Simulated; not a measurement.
# A wrong correction and its price: Ca_i in CaF₂

A Ca interstitial, placed in a void with 8 neighbours (Ca_i) in CaF₂ (Fm3̄m), in a supercell of 81 atoms, by PBEsol. The same total energies are turned into formation energies twice: with the image charges screened by the host's static dielectric constant, and with the electronic dielectric constant.

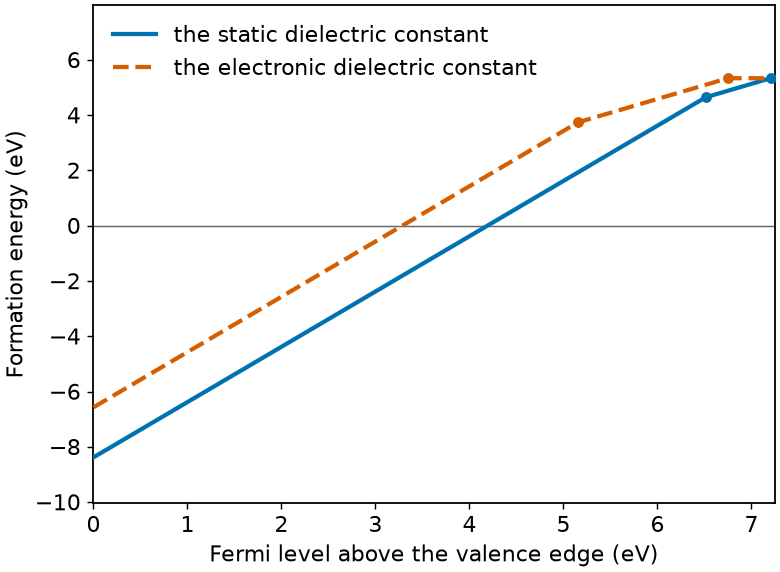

| charge state | static dielectric constant (eV) | the electronic dielectric constant (eV) | difference (eV) |
| --- | --- | --- | --- |
| +2 | −8.38 | −6.57 | 1.81 |
| +1 | −1.87 | −1.42 | 0.45 |
| 0 | 5.33 | 5.33 | 0.00 |

The ions were relaxed, so their share of the screening is missing; the state +2 shifts up by 1.81 eV, while the neutral one stays. ε(+2/+1) moves from 6.51 to 5.16 eV above the valence edge. Energies are for the Fermi level at the valence edge, with pure elements as references.

Values given without a source come from calculations.

Measured cost of this study's runs, whether or not they are used above, all on 4 threads of Arm Neoverse V1, shared host:

| run | level | formula | atoms | charge | k-mesh | cutoff | runs | wall time |
| --- | --- | --- | --- | --- | --- | --- | --- | --- |
| relaxation of atoms | PBEsol, spin-polarised | Ca14F27 | 82 | -1 to +1 | 1×1×1 | 420 eV | 3 | 6.2 to 11 min each |
| relaxation of atoms | PBEsol | Ca14F27 | 82 | 0 to +2 | 1×1×1 | 420 eV | 2 | 2.3 to 6.6 min each |
| relaxation of atoms | PBEsol | CaF2 | 3 in the unit cell | 0 | 1×1×1 | 420 eV | 1 | 33 s |
| SCF and bands | PBEsol | CaF2 | 3 | 0 | 9×9×9 | 420 eV | 2 | 1.1 s each |
| SCF and fields at the nuclei, from a saved state | PBEsol, spin-polarised | Ca14F27 | 82 | -1 to +1 | 2×2×2 | 420 eV | 3 | 7 to 10 min each |
| SCF, from a saved state | PBEsol | Ca14F27 | 82 | 0 to +2 | 2×2×2 | 420 eV | 5 | 2.8 to 5.9 min each |
| SCF | PBEsol | CaF2 | 81 | 0 | 2×2×2 | 420 eV | 1 | 53 s |
| place-levels (post-processing) | PBEsol | Ca14F27 | 82 | 0 | – | – | 1 | 0.79 s |
| place-levels (post-processing) (altered settings) | PBEsol | Ca14F27 | 82 | 0 | – | – | 1 | 0.81 s |

Each time is that of one step. Some steps read the files of earlier runs, which need not all be listed here.
